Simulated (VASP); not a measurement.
# Run report: PdTe, core levels calculation (part 1 of 3)

PdTe (P6₃/mmc, 16 atoms in the cell), computed with Kohn-Sham DFT of a periodic cell, LDA, VASP PAW LDA potentials, recommended, spin-polarised (VASP 6.6.1).

The structure derives from an entry of the Crystallography Open Database.

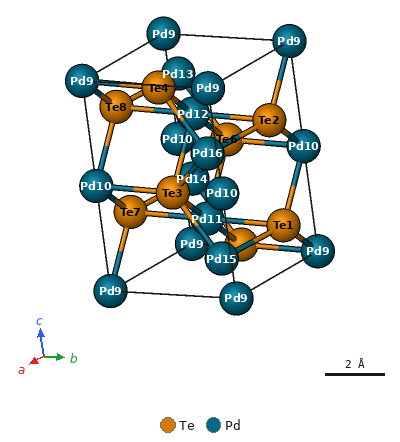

Fig. 1: The input geometry (ball-and-stick view of the cell of the calculation, seen slightly off an axis; atoms are numbered from 1 in the order of the input). An atom can appear more than once, as a periodic image.

INCAR:
```
SYSTEM = TePd
  PREC = Accurate
  ENCUT = 520
  EDIFF = 1E-6
  ISMEAR = 1
  SIGMA = 0.1
  LREAL = .FALSE.
  LASPH = .TRUE.
  NELM = 100
  ALGO = Normal
  ISIF = 2
  LWAVE = .FALSE.
  LCHARG = .FALSE.
  ISPIN = 2
  MAGMOM = 0 0 0 0 0 0 0 0 2 2 2 2 2 2 2 2
  LORBIT = 11
  LMAXMIX = 4
  GGA = CA
  ICORELEVEL = 1
  KPAR = 4
```

KPOINTS:
```
regular mesh
0
G
  5 5 4
  0 0 0
```

POSCAR:
```
TePd
1.0
   -2.0760500000      3.5958240790      5.6719000000
    4.1521000000      0.0000000000      5.6719000000
    4.1521000000      7.1916481580      0.0000000000
Te Pd
8 8
Direct
    0.2916666667      0.9583333333      0.1875000000
    0.2916666667      0.9583333333      0.6875000000
    0.7916666667      0.4583333333      0.4375000000
    0.7916666667      0.4583333333      0.9375000000
    0.2083333333      0.5416666667      0.0625000000
    0.2083333333      0.5416666667      0.5625000000
    0.7083333333      0.0416666667      0.3125000000
    0.7083333333      0.0416666667      0.8125000000
    0.0000000000      0.0000000000      0.0000000000
    0.0000000000      0.0000000000      0.5000000000
    0.5000000000      0.5000000000      0.2500000000
    0.5000000000      0.5000000000      0.7500000000
    0.2500000000      0.2500000000      0.8750000000
    0.2500000000      0.2500000000      0.3750000000
    0.7500000000      0.7500000000      0.1250000000
    0.7500000000      0.7500000000      0.6250000000
```

Launched with:
```bash
cat potpaw_LDA.64/Te/POTCAR potpaw_LDA.64/Pd/POTCAR > POTCAR
mpirun -np 4 vasp_std > vasp.out
```

OSZICAR:
```
N       E                     dE             d eps       ncg     rms          rms(c)
DAV:   1     0.756132592034E+03    0.75613E+03   -0.56445E+04 11088   0.137E+03
DAV:   2    -0.388007680053E+02   -0.79493E+03   -0.75345E+03 12276   0.281E+02
DAV:   3    -0.854125978630E+02   -0.46612E+02   -0.44911E+02 12904   0.638E+01
DAV:   4    -0.864200788193E+02   -0.10075E+01   -0.10025E+01 12520   0.960E+00
DAV:   5    -0.864457323097E+02   -0.25653E-01   -0.25641E-01 13012   0.155E+00    0.372E+01
DAV:   6    -0.881550297596E+02   -0.17093E+01   -0.41731E+00 12116   0.768E+00    0.195E+01
DAV:   7    -0.885778506477E+02   -0.42282E+00   -0.11790E+00 11868   0.469E+00    0.102E+01
DAV:   8    -0.885138114412E+02    0.64039E-01   -0.42331E-01 12048   0.285E+00    0.365E+00
DAV:   9    -0.884995141179E+02    0.14297E-01   -0.19907E-02 12968   0.465E-01    0.125E+00
DAV:  10    -0.885045489285E+02   -0.50348E-02   -0.11939E-02 12008   0.511E-01    0.573E-01
DAV:  11    -0.885047829131E+02   -0.23398E-03   -0.22859E-03 12088   0.187E-01    0.186E-01
DAV:  12    -0.885046865508E+02    0.96362E-04   -0.24712E-04 11968   0.436E-02    0.778E-02
DAV:  13    -0.885046754152E+02    0.11136E-04   -0.21287E-05 12072   0.166E-02    0.246E-02
DAV:  14    -0.885046716514E+02    0.37637E-05   -0.76757E-06 11008   0.949E-03    0.210E-02
DAV:  15    -0.885046718096E+02   -0.15818E-06   -0.21200E-07  6280   0.177E-03
   1 F= -.88504672E+02 E0= -.88502897E+02  d E =-.532346E-02  mag=     0.0002
```

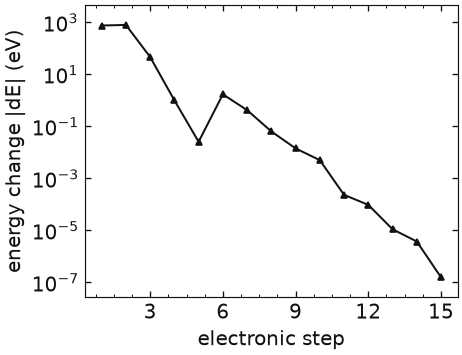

Fig. 2: Convergence of the self-consistent field: energy change |dE| against the electronic step. It takes 15 electronic steps. The density is held fixed in the first few steps, and dE rises again when its update begins.

Parts of OUTCAR:
```
SYSTEM = TePd
   PREC = Accurate
   ENCUT = 520
   EDIFF = 1E-6
   ISMEAR = 1
   LREAL = .FALSE.
   LASPH = .TRUE.
   NELM = 100
   ISIF = 2
   ISPIN = 2
   LORBIT = 11
   GGA = CA

 ion  position               nearest neighbor table
   1  0.292  0.958  0.188-  11 2.79  15 2.79  13 2.79   9 2.79  14 2.79  10 2.79
   2  0.292  0.958  0.688-  12 2.79  16 2.79  14 2.79  10 2.79   9 2.79  13 2.79
   3  0.792  0.458  0.438-  10 2.79  14 2.79  11 2.79  15 2.79  12 2.79  16 2.79
   4  0.792  0.458  0.938-   9 2.79  13 2.79  12 2.79  16 2.79  15 2.79  11 2.79
   5  0.208  0.542  0.062-   9 2.79  15 2.79  14 2.79  11 2.79  12 2.79  13 2.79
   6  0.208  0.542  0.562-  10 2.79  16 2.79  13 2.79  12 2.79  14 2.79  11 2.79
   7  0.708  0.042  0.312-  11 2.79  14 2.79  10 2.79  16 2.79  15 2.79   9 2.79
   8  0.708  0.042  0.812-  12 2.79  13 2.79   9 2.79  15 2.79  10 2.79  16 2.79
   9  0.000  0.000  0.000-   4 2.79   5 2.79   1 2.79   8 2.79   7 2.79   2 2.79  13 2.84  15 2.84

  10  0.000  0.000  0.500-   3 2.79   6 2.79   2 2.79   7 2.79   1 2.79   8 2.79  14 2.84  16 2.84

  11  0.500  0.500  0.250-   1 2.79   7 2.79   5 2.79   3 2.79   6 2.79   4 2.79  14 2.84  15 2.84

  12  0.500  0.500  0.750-   2 2.79   8 2.79   6 2.79   4 2.79   3 2.79   5 2.79  13 2.84  16 2.84

  13  0.250  0.250  0.875-   4 2.79   8 2.79   6 2.79   1 2.79   2 2.79   5 2.79   9 2.84  12 2.84

  14  0.250  0.250  0.375-   3 2.79   7 2.79   5 2.79   2 2.79   6 2.79   1 2.79  10 2.84  11 2.84

  15  0.750  0.750  0.125-   1 2.79   5 2.79   3 2.79   8 2.79   7 2.79   4 2.79   9 2.84  11 2.84

  16  0.750  0.750  0.625-   2 2.79   6 2.79   4 2.79   7 2.79   3 2.79   8 2.79  10 2.84  12 2.84

  LATTYP: Found a base centered monoclinic cell.
 ALAT       =    12.0798068217
 B/A-ratio  =     0.5953446329
 C/A-ratio  =     0.6874447682
 COS(beta)  =    -0.3437223841

  Lattice vectors:

 A1 = (   2.0760500000,  -3.5958240790,  -5.6719000000)
 A2 = (  -4.1521000000,   0.0000000000,  -5.6719000000)
 A3 = (   4.1521000000,   7.1916481580,   0.0000000000)

Analysis of symmetry for initial positions (statically):
=====================================================================
 Subroutine PRICEL returns following result:

  LATTYP: Found a hexagonal cell.
 ALAT       =     4.1521000000
 C/A-ratio  =     1.3660316467

  Lattice vectors:

 A1 = (   2.0760500000,   3.5958240790,   0.0000000000)
 A2 = (  -4.1521000000,   0.0000000000,   0.0000000000)
 A3 = (   0.0000000000,   0.0000000000,   5.6719000000)

   4 primitive cells build up your supercell.

 Routine SETGRP: Setting up the symmetry group for a
 base centered monoclinic supercell.

 Subroutine GETGRP returns: Found  4 space group operations
 (whereof  2 operations were pure point group operations)
 out of a pool of  4 trial point group operations.

The static configuration has the point symmetry S_2 .
 The point group associated with its full space group is C_2h.

Analysis of symmetry for dynamics (positions and initial velocities):
=====================================================================
 Subroutine PRICEL returns following result:

  LATTYP: Found a hexagonal cell.
 ALAT       =     4.1521000000
 C/A-ratio  =     1.3660316467

  Lattice vectors:

 A1 = (   2.0760500000,   3.5958240790,   0.0000000000)
 A2 = (  -4.1521000000,   0.0000000000,   0.0000000000)
 A3 = (   0.0000000000,   0.0000000000,   5.6719000000)

   4 primitive cells build up your supercell.

 Routine SETGRP: Setting up the symmetry group for a
 base centered monoclinic supercell.

 Subroutine GETGRP returns: Found  4 space group operations
 (whereof  2 operations were pure point group operations)
 out of a pool of  4 trial point group operations.

The dynamic configuration has the point symmetry S_2 .
 The point group associated with its full space group is C_2h.

Analysis of structural, dynamic, and magnetic symmetry:
=====================================================================
 Subroutine PRICEL returns following result:

  LATTYP: Found a hexagonal cell.
 ALAT       =     4.1521000000
 C/A-ratio  =     1.3660316467

  Lattice vectors:

 A1 = (   2.0760500000,   3.5958240790,   0.0000000000)
 A2 = (  -4.1521000000,   0.0000000000,   0.0000000000)
 A3 = (   0.0000000000,   0.0000000000,   5.6719000000)

   4 primitive cells build up your supercell.

 Routine SETGRP: Setting up the symmetry group for a
 base centered monoclinic supercell.

 Subroutine GETGRP returns: Found  4 space group operations
 (whereof  2 operations were pure point group operations)
 out of a pool of  4 trial point group operations.

The overall configuration has the point symmetry S_2 .
 The point group associated with its full space group is C_2h.

 Subroutine INISYM returns: Found  4 space group operations
 (whereof  2 operations are pure point group operations),
 and found     4 'primitive' translations

----------------------------------------------------------------------------------------

                                     Primitive cell

  volume of cell :      84.6827

  direct lattice vectors                    reciprocal lattice vectors
     2.076050000  3.595824079  0.000000000     0.000000000  0.278100368  0.000000000
    -4.152100000  0.000000000  0.000000000    -0.240841984  0.139050184  0.000000000
     0.000000000  0.000000000  5.671900000     0.000000000  0.000000000  0.176307763

  length of vectors
     4.152100000  4.152100000  5.671900000     0.278100368  0.278100368  0.176307763

  position of ions in fractional coordinates (direct lattice)
     0.666666667  0.333333333  0.250000000
     0.333333333  0.666666667  0.750000000
     0.000000000  0.000000000  0.000000000
     0.000000000  0.000000000  0.500000000

  ion indices of the primitive-cell ions
   primitive index   ion index
                 1           1
                 2           5
                 3           9
                 4          14

----------------------------------------------------------------------------------------

 KPOINTS: regular mesh

Automatic generation of k-mesh.
 Grid dimensions read from file:
 generate k-points for:    5    5    4

 Generating k-lattice:

  Cartesian coordinates                     Fractional coordinates (reciprocal lattice)
    -0.024084198  0.013905018  0.017630776     0.200000000  0.000000000  0.000000000
     0.024084198 -0.013905018  0.017630776     0.000000000  0.200000000  0.000000000
     0.015052624  0.026071910 -0.011019235     0.000000000 -0.000000000  0.250000000

  Length of vectors
     0.032927837  0.032927837  0.032058532

  Shift w.r.t. Gamma in fractional coordinates (k-lattice)
     0.000000000  0.000000000  0.000000000

 Subroutine IBZKPT returns following result:
 ===========================================

 Found     33 irreducible k-points:

 Following reciprocal coordinates:
            Coordinates               Weight
  0.000000  0.000000  0.000000      1.000000
  0.200000 -0.000000 -0.000000      4.000000
  0.400000 -0.000000 -0.000000      4.000000
  0.200000  0.200000  0.000000      2.000000
  0.400000  0.200000  0.000000      4.000000
 -0.400000  0.200000  0.000000      4.000000
 -0.200000  0.200000  0.000000      2.000000
  0.400000  0.400000  0.000000      2.000000
 -0.400000  0.400000  0.000000      2.000000
  0.000000  0.000000  0.250000      2.000000
  0.200000 -0.000000  0.250000      4.000000
  0.400000  0.000000  0.250000      4.000000
 -0.400000  0.000000  0.250000      4.000000
 -0.200000  0.000000  0.250000      4.000000
  0.200000  0.200000  0.250000      2.000000
  0.400000  0.200000  0.250000      4.000000
 -0.400000  0.200000  0.250000      4.000000
 -0.200000  0.200000  0.250000      4.000000
  0.400000  0.400000  0.250000      2.000000
 -0.400000  0.400000  0.250000      4.000000
 -0.200000  0.400000  0.250000      4.000000
 -0.400000 -0.400000  0.250000      2.000000
 -0.200000 -0.400000  0.250000      4.000000
 -0.200000 -0.200000  0.250000      2.000000
 [... further k-points ...]
   k-points           NKPTS =     33   k-points in BZ     NKDIM =     33   number of bands    NBANDS=     84
   number of dos      NEDOS =    301   number of ions     NIONS =     16
   total plane-waves  NPLWV = 186624
   dimension x,y,z NGX =    54 NGY =   54 NGZ =   64
   dimension x,y,z NGXF=   108 NGYF=  108 NGZF=  128
   ions per type =               8   8
   NGX,Y,Z   is equivalent  to a cutoff of  12.77, 12.77, 12.81 a.u.
   NGXF,Y,Z  is equivalent  to a cutoff of  25.54, 25.54, 25.62 a.u.
 SYSTEM =  TePd
   PREC   = accura    normal or accurate (medium, high low for compatibility)
   ISTART =      0    job   : 0-new  1-cont  2-samecut
   ICHARG =      2    charge: 1-file 2-atom 10-const
   ISPIN  =      2    spin polarized calculation?
   LNONCOLLINEAR =      F non collinear calculations
   LSORBIT =      F    spin-orbit coupling
   LASPH  =      T    aspherical Exc in radial PAW
   ENCUT  =  520.0 eV  38.22 Ry    6.18 a.u.  13.07 13.07 15.44*2*pi/ulx,y,z
   NELM   =    100;   NELMIN=  2; NELMDL= -5     # of ELM steps
   EDIFF  = 0.1E-05   stopping-criterion for ELM
   LREAL  =      F    real-space projection
   EDIFFG = 0.1E-04   stopping-criterion for IOM
   NSW    =      0    number of steps for IOM
   IBRION =     -1    ionic relax: 0-MD 1-quasi-New 2-CG
   NFREE  =      0    steps in history (QN), initial steepest desc. (CG)
   ISIF   =      2    stress and relaxation
   ISYM   =      2    0-nonsym 1-usesym 2-fastsym
   POTIM  = 0.5000    time-step for ionic-motion
   TEBEG  =    0.0;   TEEND  =   0.0 temperature during run
   PSTRESS=    0.0 pullay stress
   NELECT =     128.0000    total number of electrons
   NUPDOWN=      -1.0000    fix difference up-down
   EMIN   =  10.00;   EMAX   =-10.00  energy-range for DOS
   EFERMI =   0.00;   METHOD = LEGACY
   ISMEAR =     1;   SIGMA  =   0.10  broadening in eV -4-tet -1-fermi 0-gaus
   EFERMI_NEDOS =   21; number of points for ismear=-14 and -15
   IALGO  =     38    algorithm
   IMIX   =      4    mixing-type and parameters
     AMIX     =   0.40;   BMIX     =  1.00
     AMIX_MAG =   1.60;   BMIX_MAG =  1.00
  volume/ion in A,a.u.               =      21.17       142.87
  Fermi-wavevector in a.u.,A,eV,Ry     =   1.183568  2.236619 19.059494  1.400833
  Thomas-Fermi vector in A             =   2.319800
   LORBIT       =     11    0 simple, 1 ext, 2 COOP (PROOUT), +10 PAW based schemes
   GGA     = CA    functional components
   LHFCALC =     F    Hartree Fock is set to
   AEXX    =    0.0000 exact exchange contribution
   IVDW    =     0    specifies the selected vdW correction
   LEPSILON=     F    determine dielectric tensor
   LRPA    =     F    only Hartree local field effects (RPA)
 spin polarized calculation
 Methfessel and Paxton  Order N= 1 SIGMA  =   0.10
  energy-cutoff  :      520.00
  volume of cell :      338.73
 maximum number of plane-waves:      9191
 NGX is ok and might be reduce to    54
   NGX = 27   NGY = 27   NGZ = 31

 number of electron     128.0000009 magnetization      -0.0016353

 number of electron     128.0000009 magnetization       0.0002269

 Free energy of the ion-electron system (eV)
  ---------------------------------------------------
  ext. energy  EPLUGINS =         0.00000000
  ---------------------------------------------------
  free energy    TOTEN  =       -88.50467181 eV

  energy without entropy =      -88.49934835  energy(sigma->0) =      -88.50289732

 the core state eigenenergies are
   1-  1s -31423.0379  2s  -4813.5630  2p  -4326.6449  3s   -947.0762  3p   -788.1624
       3d   -546.3131  4s   -149.9867  4p   -100.5305  4d    -28.3308
   2-  1s -31423.0379  2s  -4813.5630  2p  -4326.6449  3s   -947.0762  3p   -788.1624
       3d   -546.3131  4s   -149.9867  4p   -100.5305  4d    -28.3308
   3-  1s -31423.0379  2s  -4813.5630  2p  -4326.6449  3s   -947.0762  3p   -788.1624
       3d   -546.3131  4s   -149.9867  4p   -100.5305  4d    -28.3308
   4-  1s -31423.0379  2s  -4813.5630  2p  -4326.6449  3s   -947.0762  3p   -788.1624
       3d   -546.3131  4s   -149.9867  4p   -100.5305  4d    -28.3308
   5-  1s -31423.0379  2s  -4813.5630  2p  -4326.6449  3s   -947.0762  3p   -788.1624
       3d   -546.3131  4s   -149.9867  4p   -100.5305  4d    -28.3308
   6-  1s -31423.0379  2s  -4813.5630  2p  -4326.6449  3s   -947.0762  3p   -788.1624
       3d   -546.3131  4s   -149.9867  4p   -100.5305  4d    -28.3308
   7-  1s -31423.0379  2s  -4813.5630  2p  -4326.6449  3s   -947.0762  3p   -788.1624
       3d   -546.3131  4s   -149.9867  4p   -100.5305  4d    -28.3308
   8-  1s -31423.0379  2s  -4813.5630  2p  -4326.6449  3s   -947.0762  3p   -788.1624
       3d   -546.3131  4s   -149.9867  4p   -100.5305  4d    -28.3308
   9-  1s -24017.1074  2s  -3502.8957  2p  -3144.7864  3s   -623.2419  3p   -505.0463
       3d   -316.0567  4s    -75.1085  4p    -41.1219
  10-  1s -24017.1074  2s  -3502.8957  2p  -3144.7864  3s   -623.2419  3p   -505.0463
       3d   -316.0567  4s    -75.1085  4p    -41.1219
  11-  1s -24017.1074  2s  -3502.8957  2p  -3144.7864  3s   -623.2419  3p   -505.0463
       3d   -316.0567  4s    -75.1085  4p    -41.1219
  12-  1s -24017.1074  2s  -3502.8957  2p  -3144.7864  3s   -623.2419  3p   -505.0463
       3d   -316.0567  4s    -75.1085  4p    -41.1219
  13-  1s -24017.1074  2s  -3502.8957  2p  -3144.7864  3s   -623.2419  3p   -505.0463
       3d   -316.0567  4s    -75.1085  4p    -41.1219
  14-  1s -24017.1074  2s  -3502.8957  2p  -3144.7864  3s   -623.2419  3p   -505.0463
       3d   -316.0567  4s    -75.1085  4p    -41.1219
  15-  1s -24017.1074  2s  -3502.8957  2p  -3144.7864  3s   -623.2419  3p   -505.0463
       3d   -316.0567  4s    -75.1085  4p    -41.1219
  16-  1s -24017.1074  2s  -3502.8957  2p  -3144.7864  3s   -623.2419  3p   -505.0463
       3d   -316.0567  4s    -75.1085  4p    -41.1219

 E-fermi :   9.0472     XC(G=0): -11.3627     alpha+bet :-14.3516

 val. band max:        9.0461984385   @ k =  -0.2000   0.2000   0.2500
 cond. band min:       9.0498123995   @ k =   0.4000   0.2000   0.5000
 fundamental gap:      0.0036139610
 Fermi energy:         9.0471509663

 spin component 1
```

The VASP run behind this (16 atoms in its input) needed 9 min of wall time on 4 MPI ranks of Intel Xeon Platinum 8488C (Sapphire Rapids). The host was shared with other jobs.
